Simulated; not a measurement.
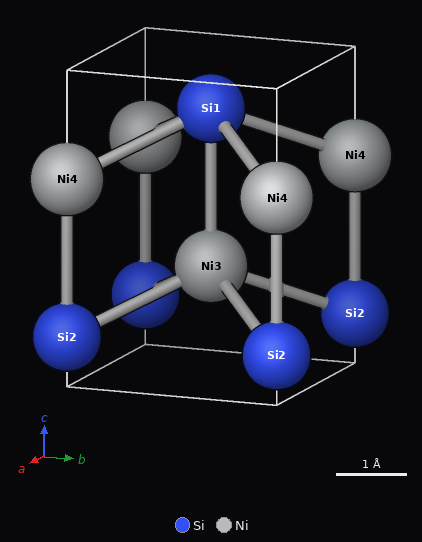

Figure 1. The structure as given in the input (ball-and-stick view of the cell of the calculation, seen slightly off an axis; atoms are numbered from 1 in the order of the input). An atom can appear more than once, as a periodic image.

# What a change does: single-point calculation on NiSi

System: NiSi (4 atoms in the cell).
Method of run A: DFT LDA, scalar-relativistic, plane waves, PAW, no spin polarisation.

The structure derives from an entry of the Crystallography Open Database. Text and figures count atoms from 1; the logs count them from 0 in places.

**Input file, run A**
```yaml
crystal:
  lattice:
    - [3.02662, 0.0, 0.0]
    - [0.0, 3.2735, 0.0]
    - [0.0, 0.0, 4.69776]
  atoms:
    - { symbol: Si, position: [0.5, 0.5, 0.8423] }
    - { symbol: Si, position: [0.0, 0.0, 0.1577] }
    - { symbol: Ni, position: [0.5, 0.5, 0.34422] }
    - { symbol: Ni, position: [0.0, 0.0, 0.65578] }
basis:
  ecutwfc: 420
kpoints:
  mp_grid: { grid: [14, 12, 10] }
hamiltonian:
  xc: lda
scf:
  occupations: { method: gaussian, width: 0.1 }
output:
  forces: true
  stress: true
  eigenvalues: true
```

Launched with:
```bash
dft run input.yaml --threads 1 --pin off --max-ram 2560MiB --backend cpu --events-out ev --progress --plain --runs-dir out
```

Hardware: 1 thread of Arm Neoverse V1, 24 GiB of memory available, shared host.

**Output, shortened to warnings, some set-up lines, iterations and results (run A)**
```
Basis set: ecut = 420 eV, 915 PW (Γ)
Symmetry: 8 space group operations
k-points: 336 of 1680
Initial density: superposition of atomic densities (neutral atoms: chi_scale 0, normalization atom), corrected by the library's trained network
[...]
SCF iter   1: F=—  HF=-12766.203297 eV  |F-HF|=—  |Δ(HF+E_count)|=         —  Δρ=1.19e-2  dr2=2.83e-2  ethr=1.77e-3  ⟨swp⟩=5.2  Hψ=38304  notcnv=0
SCF iter   2: F=—  HF=-12766.196107 eV  |F-HF|=—  |Δ(HF+E_count)|=   7.19e-3  Δρ=3.90e-3  dr2=6.85e-3  ethr=6.44e-5  ⟨swp⟩=2.4  Hψ=19374  notcnv=0  defer=88
SCF iter   3: F=—  HF=-12766.194728 eV  |F-HF|=—  |Δ(HF+E_count)|=   1.38e-3  Δρ=1.70e-3  dr2=2.09e-3  ethr=1.56e-5  ⟨swp⟩=1.0  Hψ=8840  notcnv=0  defer=88
SCF iter   4: F=—  HF=-12766.194203 eV  |F-HF|=—  |Δ(HF+E_count)|=   5.24e-4  Δρ=3.19e-4  dr2=5.96e-5  ethr=4.76e-6  ⟨swp⟩=2.2  Hψ=12948  notcnv=0  defer=88
SCF iter   5: F=—  HF=-12766.194194 eV  |F-HF|=—  |Δ(HF+E_count)|=   9.14e-6  Δρ=7.23e-5  dr2=3.34e-6  ethr=1.36e-7  ⟨swp⟩=2.3  Hψ=13290  notcnv=0  defer=88
SCF iter   6: F=—  HF=-12766.194193 eV  |F-HF|=—  |Δ(HF+E_count)|=   7.79e-7  Δρ=1.86e-5  dr2=1.31e-7  ethr=7.60e-9  ⟨swp⟩=2.3  Hψ=13861  notcnv=0  defer=88
SCF iter   7: F=-12766.194193 eV  HF=-12766.194193 eV  |F-HF|=5.05e-9  |Δ(HF+E_count)|=   3.51e-8  Δρ=4.15e-6  dr2=4.69e-9  ethr=2.27e-10  ⟨swp⟩=7.1  Hψ=40073  notcnv=0
SCF 1 converged in 7 iterations: F = -12766.194193 eV  dr2 = 4.69e-9
SCF converged after 7 iterations
Free energy (F): -12766.194193 eV
Harris-Foulkes:  -12766.194193 eV  (|F-HF|=5.05e-9)
Internal energy: -12766.188344 eV  (E = F + TS)
E sigma→0 (E₀):  -12766.191269 eV
Entropy (-TS):   -0.005849 eV (-1.462 meV/atom)
Fermi energy:    15.397862 eV
--- Per-component energies (eV) ---
  E_band       = -618.470987
  E_kinetic    = 658.825119
  E_local      = -8964.278400  (includes V_loc(G=0)·N_el)
  E_nonlocal   = 1330.071900
  E_hartree    = 3869.384276
  E_xc         = -283.813777
  E_vxc        = -319.915116  (∫ρ·V_xc dr)
  E_paw        = -4100.877795  (= ΣΔE_a)
  E_vpaw       = -1061.949964  (= ΣTr[D̂ρ^β])
  E_aug_tail   = 0.000982  (compensation charges beyond the density's cutoff)
  E_ewald      = -5276.537552
  E_core_change = 1.036902  (= ΣΔE_core)
  E_smearing   = -0.005849  (= −TS)
  E_closure    = -0.000000  (closes the sum)
  Σ components = -12766.194193   (vs F -12766.194193, Δ=0.00e0)
--- Forces (eV/Å), atoms counted from 1 ---
  atom   1  Si    -0.00000000    -0.00000000    -0.16676673
  atom   2  Si     0.00000000     0.00000000     0.16676673
  atom   3  Ni     0.00000000     0.00000000    -0.17343320
  atom   4  Ni    -0.00000000    -0.00000000     0.17343320
  max |Σ_I F_I| component: 0.00e0 eV/Å
--- Stress (GPa, compression-positive) ---
       -8.475749       0.000000       0.000000
        0.000000      -9.672616       0.000000
        0.000000       0.000000     -11.508108
  P = ⅓ Tr σ = -9.8855 GPa (-98.855 kbar)
```

For run B the input was changed thus:
```diff
-  ecutwfc: 420
+  ecutwfc: 500
-  xc: lda
+  xc: r2scan
```

Predict how the results change.

The total energies belong to different methods, so their difference says nothing on which is more stable or more accurate. The pressure goes from −9.89 to −4.83 GPa. The largest force goes from 0.173 to 0.149 eV/Å. The functional changes from LDA to r2SCAN. The SCF takes 9 iterations against 7. The plane waves at Γ go from 915 to 1189. On the same kind of shared host run B took about 2.5 times as long.

**Output, shortened to warnings, some set-up lines, iterations and results (run B)**
```
Basis set: ecut = 500 eV, 1189 PW (Γ), exchange–correlation on 96×96×144 points (64 copies of the dense FFT grid, shifted against one another)
Symmetry: 8 space group operations
k-points: 336 of 1680
Initial density: superposition of atomic densities (neutral atoms: chi_scale 0, normalization atom), corrected by the library's trained network
[...]
SCF iter   1: F=—  HF=-12970.247103 eV  |F-HF|=—  |Δ(HF+E_count)|=         —  Δρ=3.13e-2  dr2=4.04e-1  dr2_τ=1.12e-1  ethr=1.77e-3  ⟨swp⟩=5.3  Hψ=38799  notcnv=0
SCF iter   2: F=—  HF=-12970.383013 eV  |F-HF|=—  |Δ(HF+E_count)|=   1.36e-1  Δρ=2.54e-2  dr2=1.53e-1  dr2_τ=2.16e-3  ethr=9.18e-4  ⟨swp⟩=3.0  Hψ=17702  notcnv=0  defer=247
SCF iter   3: F=—  HF=-12970.354357 eV  |F-HF|=—  |Δ(HF+E_count)|=   2.87e-2  Δρ=8.01e-3  dr2=3.12e-2  dr2_τ=8.27e-5  ethr=3.49e-4  ⟨swp⟩=2.1  Hψ=13919  notcnv=0  defer=247
SCF iter   4: F=—  HF=-12970.350264 eV  |F-HF|=—  |Δ(HF+E_count)|=   4.09e-3  Δρ=2.30e-3  dr2=1.45e-3  dr2_τ=1.79e-5  ethr=7.09e-5  ⟨swp⟩=1.3  Hψ=12145  notcnv=0  defer=242
SCF iter   5: F=—  HF=-12970.350404 eV  |F-HF|=—  |Δ(HF+E_count)|=   1.40e-4  Δρ=1.59e-3  dr2=6.65e-4  dr2_τ=7.24e-6  ethr=3.28e-6  ⟨swp⟩=2.0  Hψ=15261  notcnv=0  defer=242
SCF iter   6: F=—  HF=-12970.350362 eV  |F-HF|=—  |Δ(HF+E_count)|=   4.18e-5  Δρ=4.04e-4  dr2=5.15e-5  dr2_τ=4.16e-7  ethr=1.51e-6  ⟨swp⟩=2.0  Hψ=12919  notcnv=0  defer=242
SCF iter   7: F=—  HF=-12970.350366 eV  |F-HF|=—  |Δ(HF+E_count)|=   4.32e-6  Δρ=1.79e-4  dr2=8.52e-6  dr2_τ=5.59e-8  ethr=1.17e-7  ⟨swp⟩=2.0  Hψ=10654  notcnv=0  defer=242
SCF iter   8: F=—  HF=-12970.350367 eV  |F-HF|=—  |Δ(HF+E_count)|=   2.09e-7  Δρ=1.96e-5  dr2=1.67e-7  dr2_τ=1.92e-9  ethr=1.94e-8  ⟨swp⟩=2.4  Hψ=13781  notcnv=0  defer=242
SCF iter   9: F=-12970.350367 eV  HF=-12970.350367 eV  |F-HF|=4.87e-9  |Δ(HF+E_count)|=   7.45e-8  Δρ=1.40e-5  dr2=6.63e-8  dr2_τ=5.83e-10  ethr=2.27e-10  ⟨swp⟩=8.0  Hψ=38985 …
SCF 1 converged in 9 iterations: F = -12970.350367 eV  dr2 = 6.63e-8
SCF converged after 9 iterations
Free energy (F): -12970.350367 eV
Harris-Foulkes:  -12970.350367 eV  (|F-HF|=4.87e-9)
Internal energy: -12970.344436 eV  (E = F + TS)
E sigma→0 (E₀):  -12970.347401 eV
Entropy (-TS):   -0.005931 eV (-1.483 meV/atom)
Fermi energy:    15.637849 eV
--- Per-component energies (eV) ---
  E_band       = -662.846257
  E_kinetic    = 656.270342
  E_local      = -8969.781647  (includes V_loc(G=0)·N_el)
  E_nonlocal   = 1329.387857
  E_hartree    = 3886.106476
  E_xc         = -264.732951
  E_vxc        = -340.859163  (∫ρ·V_xc dr)
  E_paw        = -4330.304454  (= ΣΔE_a)
  E_vpaw       = -1132.331433  (= ΣTr[D̂ρ^β])
  E_aug_tail   = 0.000496  (compensation charges beyond the density's cutoff)
  E_vtau       = 22.269998  (kinetic-family band-sum trace: ∫τ·v_τ [+ j·A + Jᵃ·Aᵃ] dr)
  E_ewald      = -5276.537552
  E_core_change = -0.753003  (= ΣΔE_core)
  E_smearing   = -0.005931  (= −TS)
  E_closure    = 0.000000  (closes the sum)
  Σ components = -12970.350367   (vs F -12970.350367, Δ=0.00e0)
--- Forces (eV/Å), atoms counted from 1 ---
  atom   1  Si    -0.00000000    -0.00000000     0.07226718
  atom   2  Si     0.00000000     0.00000000    -0.07226718
  atom   3  Ni    -0.00000000     0.00000000    -0.14857379
  atom   4  Ni     0.00000000    -0.00000000     0.14857379
  max |Σ_I F_I| component: 0.00e0 eV/Å
--- Stress (GPa, compression-positive) ---
       -4.231104       0.000000       0.000000
        0.000000      -4.669423       0.000000
        0.000000       0.000000      -5.581336
  P = ⅓ Tr σ = -4.8273 GPa (-48.273 kbar)
```

**The two runs side by side**

| quantity | run A | run B |
| --- | --- | --- |
| outcome | converged | converged |
| free energy per atom (eV) | −3191.5485 | −3242.5876 |
| energy per atom, smearing taken to zero (eV) | −3191.5478 | −3242.5869 |
| gap on the mesh (eV) | 0.00 | 0.00 |
| pressure (GPa) | −9.89 | −4.83 |
| largest force (eV/Å) | 0.173 | 0.149 |
| SCF iterations | 7 | 9 |
| irreducible k-points | 336 | 336 |
| plane waves at Γ | 915 | 1189 |
| wall time (shared host) | 24 s | 58 s |

For both runs: The run has no spin polarisation, so a magnetic state may lie lower. For run A: The cell is under a tension of 9.9 GPa at this level, so it is not at its equilibrium volume.
